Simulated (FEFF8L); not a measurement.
# EXAFS of AlFe at the Al K edge

AlFe, cubic, space group Pm3̄m (No. 221); a = 2.910 Å. The EXAFS of the Al atoms was computed with FEFF from the structure: scattering paths within 5.2 Å, amplitude factor 1. Left: the oscillations, weighted by k². Right: the size of their Fourier transform over k from 3 to 11.5 1/Å. Ticks at the foot mark the neighbours' distances.

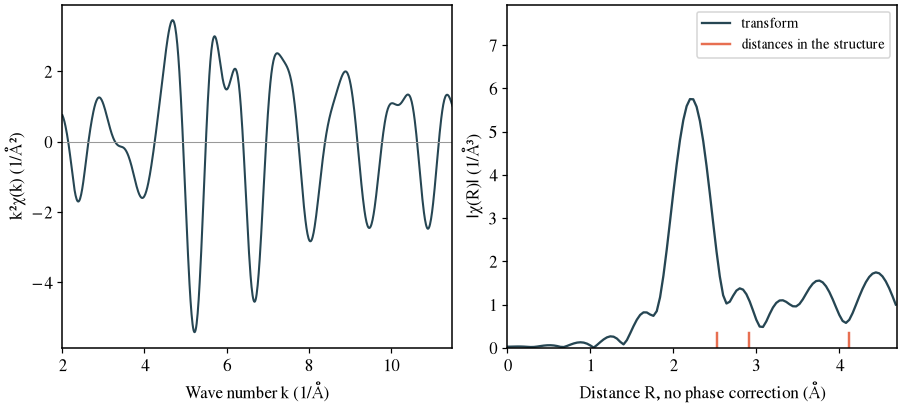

The nearest neighbours are eight Fe at 2.52 Å, six Al at 2.91 Å and 12 Al at 4.12 Å. The transform's peaks needn't stand at these distances: no phase correction is made, shells interfere, scattering over several neighbours adds peaks of its own, and a heavy neighbour alone can give two peaks. The damping is that of 150 K in a Debye model with an assumed Debye temperature of 550 K. One Debye temperature serves for all pairs, so stiff bonds are damped too much and soft ones too little.

Cost of the run (FEFF8L, EXAFS paths, AlFe, core hole full): 5 s of wall time on 1 thread of Arm Neoverse V2, shared host.
